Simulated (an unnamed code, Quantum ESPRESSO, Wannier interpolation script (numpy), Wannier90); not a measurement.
**VAu4: Hall response at cheaper and tighter settings**

Aim: repeat the whole chain for VAu4 with tighter settings, and see what each step buys.

Program: the unnamed code. Level of theory: PBE, plane waves, spinors with spin–orbit coupling; Wannier interpolation. Results are calculated unless marked as measured.

**1. The structure**

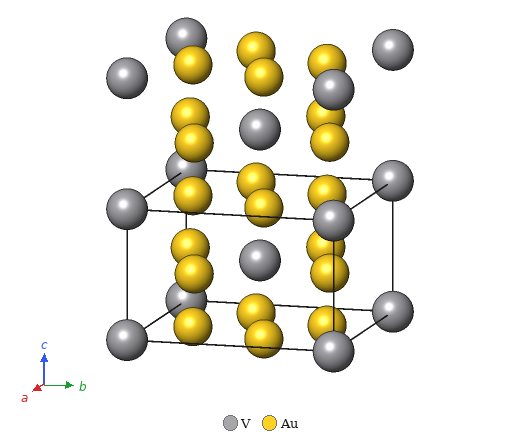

The cell as given, slightly off an axis (vanadium grey, gold yellow). 1×1×2 cells are drawn. This picture shows the conventional cell, with its axes. Some periodic images of atoms are drawn too.

As a file:

```cif
data_structure
_symmetry_space_group_name_H-M 'I4/m'
_symmetry_Int_Tables_number 87
_cell_length_a 6.4911
_cell_length_b 6.4911
_cell_length_c 4.0301
_cell_angle_alpha 90.000
_cell_angle_beta 90.000
_cell_angle_gamma 90.000
_cell_volume 169.80
loop_
_atom_site_label
_atom_site_type_symbol
_atom_site_symmetry_multiplicity
_atom_site_Wyckoff_symbol
_atom_site_fract_x
_atom_site_fract_y
_atom_site_fract_z
_atom_site_occupancy
V1 V 2 a 0.00000 0.00000 0.00000 1
Au1 Au 8 h 0.20474 0.39658 0.00000 1
```

The cell is taken from the Materials Project. The cell comes from a database of computed structures and need not be a phase that has been made.

**2. The state with spin–orbit coupling, the unnamed code**

Without spin–orbit coupling the anomalous Hall conductivity of a collinear magnet vanishes, so the run uses two-component states. It also sets the energy scale for the windows of the Wannier step. With the coupling on, the direction of the moments lowers the symmetry and decides which components may be finite. A path through the zone is solved too, as a test for the model.

Starting order: parallel moments, majority spin along (0.00, 0.00, 1.00).

File input.yaml:

```yaml
crystal:
  lattice:
    - [-3.2455251747, 3.2455251747, 2.01502802]
    - [3.2455251747, -3.2455251747, 2.01502802]
    - [3.2455251747, 3.2455251747, -2.01502802]
  atoms:
    - { symbol: V, position: [0.0, 0.0, 0.0], spin: 1.5, spin_axis: [0.0, 0.0, 1.0] }
    - { symbol: Au, position: [0.60341642, 0.20474355, 0.80815997] }
    - { symbol: Au, position: [0.39658358, 0.79525645, 0.19184003] }
    - { symbol: Au, position: [0.20474355, 0.39658358, 0.60132713] }
    - { symbol: Au, position: [0.79525645, 0.60341642, 0.39867287] }
kpoints:
  mp_grid: { grid: [5, 5, 5] }
  band_path:
    path:
      - [0.0, 0.0, 0.0]
      - [-0.5, 0.5, 0.0]
      - [-0.5, 0.5, 0.5]
      - [0.0, 0.0, 0.0]
      - [-0.3463678619, -0.3463678619, 0.3463678619]
      - [-0.6536321381, 0.3463678619, 0.6536321381]
    npoints: 15
scf:
  occupations: { method: fermi_dirac, width: 0.05 }
  n_extra_bands: 43
  max_iter: 120
  lower_state_search: "off"
hamiltonian:
  xc: pbe
  pseudopotentials: { kind: nc_fr }
magnetization:
  noncollinear: true
  spin_orbit: true
basis:
  ecutwfc: 800.0
output:
  write_bands: true
  eigenvalues: true
checkpoint:
  write: ck
```

Launch:

```
> dft run input.yaml --threads 8 --pin off --max-ram 16384MiB --backend cpu --events-out ev --progress --plain --runs-dir out
```

Numbers of over 12 decimals in the logs are rounded to 6 here.

The program printed:

```text
Warning: basis.ecutwfc = 800 eV is below the records' recommended 1142.878222 eV, and the density's cutoff is lower with it unless basis.ecutrho_ratio is high enough to keep the records' density cutoff: compare with a run at a higher cutoff
scf.n_extra_bands = 43 over 89 filled bands (N_el = 89.0): the run solves 132 bands
Engine: dft, aarch64-unknown-linux-gnu
Pseudopotentials: kind: nc_fr
[...]
k-point 0: bands = [... 85 lower, 18.9669, 19.5316, 19.5848, 20.1486, 20.8574, 20.9375, 21.0681, 21.1158, ... 39 higher]
  k-point 1: bands = [... 85 lower, 18.9722, 19.4062, 19.5542, 19.7277, 19.9252, 20.7627, 20.8835, 21.0651, ... 39 higher]
  k-point 2: bands = [... 85 lower, 19.0201, 19.3553, 19.5632, 19.7634, 19.8826, 20.4986, 20.5808, 20.6293, ... 39 higher]
  k-point 20: bands = [... 85 lower, 17.8378, 18.3769, 18.6761, 19.4572, 19.4652, 19.7996, 19.8348, 20.2018, ... 39 higher]
[key lines of the parts left out:]
SCF converged after 16 iterations
Magnetization: |M| = 1.9759 μB,  M = (+0.0000, -0.0000, +1.9759) μB
Free energy (F): -18084.914710 eV
Fermi energy:    19.513198 eV
```

Elapsed: 2.2 min, on 8 threads of Arm Neoverse V2, shared host; peak memory 3.9 GiB.

Numbers from this step:

| Quantity | Value |
| --- | --- |
| Fermi energy | 19.51 eV |
| magnetization | 1.976 μB |

The run ends ferromagnetic, in the typed pattern.

The cutoff lies under the one recommended for these potentials, to save time; total energies need not be converged at it.

**3. Overlaps and projections**

Hall sums need up to millions of k-points, far too many to solve directly. Wannier functions carry the Hamiltonian from a coarse mesh to any point. States in the frozen window are kept exactly on the mesh, and the wide outer window gives the s and p orbitals states to project on.

Trial orbitals: V 4s, V 4p, V 3d, Au 6s, Au 6p and Au 5d (90 spinor functions). The windows are counted from the Fermi energy of the run before: outer to 37.7 eV above it, frozen to 2.0 eV.

input.yaml, the sections that differ from step 2:

```yaml
kpoints:
  mp_grid: { grid: [5, 5, 5] }
checkpoint:
  read: ck
  post_process_only: true
output:
  wannier:
    kmesh: [3, 3, 3]
    projections:
      - { species: V, l: s, shell: 4 }
      - { species: V, l: p, shell: 4 }
      - { species: V, l: d, shell: 3 }
      - { species: Au, l: s, shell: 6 }
      - { species: Au, l: p, shell: 6 }
      - { species: Au, l: d, shell: 5 }
    seedname: w
    disentanglement:
      window: [9.75, 57.17]
      frozen_window: [9.75, 21.51]
      conv_tol: 1.0e-07
      mix: 1.0
    minimise: true
    stability_check: false
    conv_tol: 1.0e-05
    max_iter: 1500
    write_tb: true
    ahc: { kmesh: [12, 12, 12], sigma_tolerance_s_per_cm: 50.0 }
# crystal, scf, hamiltonian, magnetization, basis: as in step 2
```

The program printed:

```text
[...]
V: the file doesn't list 4p, so it is added from the neutral free atom
Au: the file doesn't list 6p, so it is added from the neutral free atom
[...]
Crystal: 5 atoms, lattice volume = 84.901 Å³
Basis set: ecut = 800 eV, 4421 PW (Γ)
Bands: 132, of which v1, the nominal top of the filled ones, is band 89 counted from 1 (88 counted from 0)
Symmetry: 8 space group operations
[...]
WARN: <dir> 5588 periodic images of 5586 elements of H(R) lie 4.88e-4 to 1.95e-3 Å beyond their element's nearest image, near the 9.77e-4 Å window within which an element is shared among its images; whether they share it moves the interpolated H(k) by 2.3e-1 eV (Frobenius norm, root mean square over the Brillouin zone); at the model's own mesh points H(k) does not change
[key lines of the parts left out:]
Magnetization: |M| = 1.9759 μB,  M = (-0.0000, -0.0000, +1.9759) μB
Free energy (F): -18084.914710 eV
Fermi energy:    19.513198 eV
```

Wall time 4.8 min (8 threads); peak memory 6.1 GiB; 35 min of CPU time.

Read from the output:

| Property | Result |
| --- | --- |
| gauge-invariant spread | 67.60 Å² |
| total spread | 85.16 Å² |
| line searches of the spread | 416 |
| subspace iterations | 68 |

The run warns that some states missed the solver's threshold; the test on the path below shows whether that reached the model.

**4. Berry-phase sums**

Now the model is summed over the zone. Several meshes show the convergence; the finer ones use the symmetry of the state to skip equivalent points.

A script picks the subspace from the projections, lowers the spread by a short descent, and takes spin and orbital operators from the orthonormalised projections. Pairs of states closer than 0.02 eV are damped in the spin and orbital sums (the key broadening serves the optics alone). Meshes are rounded to multiples of the Wannier mesh, and the results are averaged over the point group, which imposes its zeros and equalities. The tops of the windows are set anew from the energies on the Wannier mesh. The key l_leaves_out drops the listed p shells from the orbital operator. Vectors are given as (σ_yz, σ_zx, σ_xy). The axis is that of the majority spin, which the programs print as a positive magnetization (up less down electrons); the magnetic moment of electrons points against their spin, so papers that count along it give the other sign.

File berry.in:

```
seed = w
model = projections
fermi_energy = 19.51320
temperature = 300
threads = 8
electrons = 49
moments = -0.000 -0.000 1.711  0.000 -0.000 0.000  -0.000 0.000 0.000  -0.000 -0.000 0.000  0.000 0.000 0.000
meshes = 18 18 18  36 36 36  54 54 54
reduce_mesh = true
outer_window = 9.75 57.08
frozen_window = 9.75 21.51
subspace_iterations = 15
spread_steps = 150
start = atomic
l_leaves_out = 2 8 9 10 11  # p shells of the metals
broadening = 0.1
plane = -0.0 -0.5 -0.5  0 1 0  0 0 1
plane_points = 61
node_window = 0.2
node_mesh = 10
tight_binding_limit = true
bands_file = bands.tsv
path = 0 0 0  -0.5 0.5 -0  -0.5 0.5 0.5  0 0 0  -0.34636786 -0.34636786 0.34636786  -0.65363214 0.34636786 0.65363214
check_window = 1.5
```

Launch:

```
> python berry.py berry.in
```

The program printed:

```text
Wannier interpolation of Berry-phase quantities

 bands 214, functions 90, k-points 27 (3 3 3), neighbours 12
 states in the outer window: 166 to 173; frozen: 56 to 58
 subspace: Omega_I = 67.7944 A^2 after 15 iterations; least singular value of the projections 7.29e-02; spread descent 150 steps; share on the trial orbitals 0.9876
 total spread 86.1254 A^2
   n      centre (A)                     spread (A^2)
   1   -0.2227   -0.6430   -0.0001     1.0815
   2   -0.6730    0.2891   -0.0001     1.1272
   3    0.0041   -0.0049    0.6507     1.0711
   4    0.0017    0.0022    0.6862     1.1226
   5   -0.6551    0.2236    0.0016     1.0677
   6    0.6640   -0.2838   -0.0019     1.1189
[...]
sums are averaged over 8 operations of the point group (0 with time reversal)
 Fermi level of the model for 49 electrons at 300 K: 19.5098 eV (-3 meV from the typed one)

 bands on the path within 1.5 eV of the Fermi level: miss against the run's own, r.m.s. 24.9 meV, largest 253 meV (1377 levels)
 model ready after 131 s

 anomalous Hall conductivity at the Fermi level (S/cm)
   mesh            T = 0: yz          zx          xy    |  T: yz          zx          xy       seconds   points summed
   18   18   18          0.0         0.0     -1141.6  |         0.0         0.0     -1095.0      25.9      5832
   36   36   36          0.0         0.0     -1128.1  |         0.0         0.0     -1112.1      28.2      6534
   54   54   54          0.0         0.0     -1223.9  |         0.0         0.0     -1141.9      90.9     21060
 mesh 18 18 18: spin Hall z:xy x:yz y:zx     436.0     559.0     710.6; orbital    1214.2     856.6    1179.8; Nernst   0.000   0.000   1.326
 mesh 36 36 36: spin Hall z:xy x:yz y:zx     458.8     607.6     752.6; orbital    1213.6     835.2    1178.7; Nernst   0.000   0.000   1.321
 mesh 54 54 54: spin Hall z:xy x:yz y:zx     454.7     624.2     759.3; orbital    1216.0     842.6    1179.9; Nernst   0.000   0.000   1.187
 without the off-diagonal position elements, mesh 36 36 36, at T:         0.0         0.0     -1113.3
 largest part removed by the averaging on the shifted mesh 18 18 18 (noise of model and mesh): ahc 21, shc 50, ohc 43

 at the Fermi level, T = 300 K: states below 49.000, density of states 4.145 /eV a cell
 anomalous Nernst conductivity yz zx xy (A/(m K)):     0.000     0.000     1.187
 plasma energies xx yy zz (eV):    2.940    2.940    3.222
 spin moment of the model (muB):    0.000    0.000    1.978
 orbital moment about the atoms (muB):   0.0000   0.0000   0.0746
 spin Hall conductivity ((hbar/e) S/cm); rows current, columns field
   x         0.0        0.0      314.0
             0.0        0.0      624.2
          -122.7     -759.3        0.0
   y         0.0        0.0     -624.2
             0.0        0.0      314.0
           759.3     -122.7        0.0
   z       -42.5      454.7        0.0
          -454.7      -42.5        0.0
             0.0        0.0      -29.4
 orbital (atom-centred) Hall conductivity ((hbar/e) S/cm); rows current, columns field
   x         0.0        0.0      120.3
             0.0        0.0      842.6
           -27.3    -1179.9        0.0
   y         0.0        0.0     -842.6
             0.0        0.0      120.3
          1179.9      -27.3        0.0
   z      -210.3     1216.0        0.0
         -1216.0     -210.3        0.0
             0.0        0.0     -162.7
[...]
curvature map on 61 x 61 points: largest |Omega| x y z (A^2)      308.0      783.4       79.9

 touching points of neighbouring bands within 0.2 eV: 40 found (51 s; the search isn't exhaustive)
    k (fractional)              lower band  E-EF (eV)  Chern number
   0.4010  -0.3763   0.4290       49      -0.037 line or unresolved
   0.2190   0.2171   0.2886       50       0.152 line or unresolved
   0.0426  -0.1779   0.4859       49       0.168       +1
  -0.3660  -0.2439  -0.1433       50       0.159       -1
   0.4168   0.4025   0.1006       49       0.168 line or unresolved
  -0.1680   0.1697   0.2306       48       0.006 line or unresolved
  -0.2200  -0.1514   0.3843       49      -0.193       +1
   0.0861  -0.0855  -0.4039       48      -0.037 line or unresolved
  -0.1476   0.0897  -0.0416       47      -0.019 line or unresolved
  -0.0810  -0.0989  -0.4143       49       0.168 line or unresolved
  -0.3932   0.3937  -0.0808       48      -0.038 line or unresolved
   0.4232  -0.4508  -0.3763       49      -0.038 line or unresolved
  -0.3498   0.4862   0.0352       49       0.168       -1
   0.2799  -0.2808  -0.2922       48      -0.144 line or unresolved
  -0.4832   0.3488   0.1828       49       0.166       +1
  -0.2919   0.2931  -0.4081       49      -0.104 line or unresolved
   0.3677   0.4282  -0.3619       51       0.109 line or unresolved
  -0.1816   0.4981  -0.1119       50       0.151       +1
   0.4440  -0.2456   0.3565       50       0.096       +1
  -0.4068  -0.4123  -0.0910       49       0.168 line or unresolved
  -0.0467   0.1793  -0.4849       49       0.169       -1
   0.3704   0.2405   0.1438       50       0.158       +1
  -0.4432  -0.3573   0.4493       51       0.101 line or unresolved
   0.3317  -0.3310  -0.3997       49      -0.067 line or unresolved
  -0.1041   0.3941   0.0540       49      -0.155       +1
   0.0961   0.0854   0.4014       49       0.168 line or unresolved
   0.0917  -0.1419   0.0918       47      -0.007 line or unresolved
   0.4894   0.4139  -0.1345       49       0.070       +1
  -0.3409  -0.3511  -0.1517       50       0.163       +1
  -0.0550   0.0555   0.3548       48      -0.025 line or unresolved
  -0.4227   0.2315   0.3389       48      -0.142       +1
  -0.0122   0.0123   0.3296       48       0.034 line or unresolved
   0.2460   0.3619   0.2445       50       0.158       +1
  -0.3310   0.3310  -0.0018       48       0.044 line or unresolved
  -0.2113  -0.2245  -0.2576       50       0.157 line or unresolved
  -0.0424   0.0935   0.0902       47      -0.006 line or unresolved
  -0.4408   0.2372  -0.3503       50       0.098       -1
   0.0413  -0.1123  -0.0867       47      -0.044 line or unresolved
   0.4833  -0.3493  -0.1807       49       0.167       -1
  -0.1510  -0.1566  -0.3440       50       0.164 line or unresolved

 done after 386 s
```

Wall time 6.4 min (8 threads); peak memory 1.1 GiB.

The model follows the run's bands within 1.5 eV of the Fermi energy to 25 meV r.m.s. and 253 meV at worst, inside the 50 and 400 meV that were set as limits.

On the meshes from coarse to fine the Hall conductivity along the spin axis at 300 K reads -1095, -1112 and -1142 S/cm. The last step changes it by about 3 %, in the same direction as the step before and not much less, so it is still drifting.

On the meshes from coarse to fine the spin Hall component z:xy at 300 K reads 436, 459 and 455 (hbar/e) S/cm. The last step changes it by under 1 %, so at the Fermi energy the sum has settled for this model.

T = 300 K, mesh [54, 54, 54]. The anomalous Hall conductivity, xy by shift of the Fermi energy, zero at the neutral filling:

```
shift of the Fermi energy (eV)  anomalous Hall conductivity, xy (S/cm)
                          -1.4                                     339
                          -1.2                                     151
                          -1.0                                    83.3
                          -0.8                                    20.5
                          -0.6                                    -224
                          -0.4                                    -309
                          -0.2                                    -913
                           0.0                                   -1142
                           0.2                                   -1064
                           0.4                                    -312
                           0.6                                    -321
                           0.8                                    -170
                           1.0                                     291
                           1.2                                    -177
                           1.4                                    1036
```

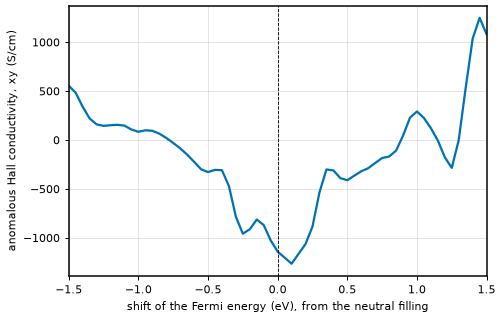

Anomalous Hall conductivity, xy, plotted against shift of the Fermi energy.

T = 300 K, mesh [54, 54, 54]. Spin Hall conductivity, z:xy against shift of the Fermi energy, zero at the neutral filling:

```
shift of the Fermi energy (eV)  spin Hall conductivity, z:xy ((hbar/e) S/cm)
                          -1.4                                           445
                          -1.2                                           289
                          -1.0                                           253
                          -0.8                                           236
                          -0.6                                           361
                          -0.4                                           366
                          -0.2                                           397
                           0.0                                           455
                           0.2                                           747
                           0.4                                           311
                           0.6                                           185
                           0.8                                           203
                           1.0                                           215
                           1.2                                           210
                           1.4                                           626
```

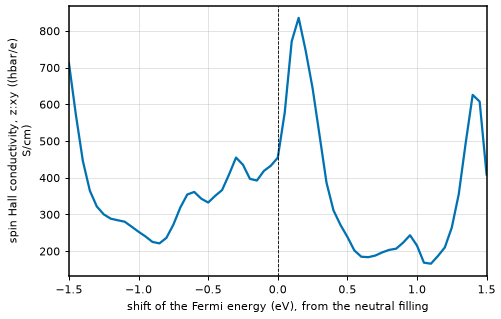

Spin Hall conductivity, z:xy against shift of the Fermi energy.

**5. Self-consistent run, the unnamed code**

The chain is run anew with the cutoff, the self-consistent mesh, the Wannier mesh and the top of the frozen window raised together, so their effects aren't told apart.

Starting order: parallel moments, majority spin along (0.00, 0.00, 1.00).

input.yaml, the sections that differ from step 3:

```yaml
kpoints:
  mp_grid: { grid: [6, 6, 6] }
  band_path:
    path:
      - [0.0, 0.0, 0.0]
      - [-0.5, 0.5, 0.0]
      - [-0.5, 0.5, 0.5]
      - [0.0, 0.0, 0.0]
      - [-0.3463678619, -0.3463678619, 0.3463678619]
      - [-0.6536321381, 0.3463678619, 0.6536321381]
    npoints: 15
basis:
  ecutwfc: 910.0
output:
  write_bands: true
  eigenvalues: true
checkpoint:
  write: ck
# crystal, scf, hamiltonian, magnetization: as in step 3
```

Launch:

```
> dft run input.yaml --threads 8 --pin off --max-ram 16384MiB --backend cpu --events-out ev --progress --plain --runs-dir out
```

The program printed:

```text
[...]
Crystal: 5 atoms, lattice volume = 84.901 Å³
Basis set: ecut = 910 eV, 5297 PW (Γ)
Bands: 132, of which v1, the nominal top of the filled ones, is band 89 counted from 1 (88 counted from 0)
Symmetry: 8 space group operations
[...]
k-points: 36 of 216
Projection manifold: j_resolved (fully-relativistic pseudo-atomic orbitals)
[...]
k-point 0: bands = [... 85 lower, 18.9587, 19.5219, 19.5741, 20.1350, 20.8424, 20.9214, 21.0308, 21.1131, ... 39 higher]
  k-point 1: bands = [... 85 lower, 18.9603, 19.4476, 19.5701, 19.7124, 20.0993, 20.7828, 20.8900, 21.0059, ... 39 higher]
  k-point 2: bands = [... 85 lower, 18.9837, 19.3754, 19.5452, 19.5464, 19.8064, 20.5708, 20.7118, 20.8468, ... 39 higher]
  k-point 35: bands = [... 85 lower, 17.7697, 17.8419, 17.8527, 19.4854, 19.7190, 19.7392, 19.8307, 19.9477, ... 39 higher]
[key lines of the parts left out:]
SCF converged after 17 iterations
Magnetization: |M| = 1.9666 μB,  M = (+0.0000, -0.0000, +1.9666) μB
Free energy (F): -18085.333300 eV
Fermi energy:    19.493460 eV
```

It took 3.6 min on 8 threads; peak memory 4.6 GiB.

Numbers from this step:

| Item | Value |
| --- | --- |
| Fermi energy | 19.49 eV |
| magnetization | 1.967 μB |

The run ends ferromagnetic, in the typed pattern.

Against the run before, the free energy moves by -84 meV an atom.

[end of part 1 of 3]

[Logs and program files are shortened in this print: banners, set-up blocks, solver, clock and traceback lines can be left out without a mark of their own.]

[Logs are printed without paths, hosts, clocks, repeated set-up lines and the standing remarks that a program may print on its own settings, such as how far it seeks lower states.]

[Hosts, paths, dates, database ids (printed as entryN), source tags and the programs' standing remarks are cut or masked in the printed files.]

[Where a cell is said to come from a database of computed structures, the database is the Materials Project.]

[Lattice constants of own cells that a recipe calls measured were typed without a cited source.]

[This study's Quantum ESPRESSO runs used version 7.5.]
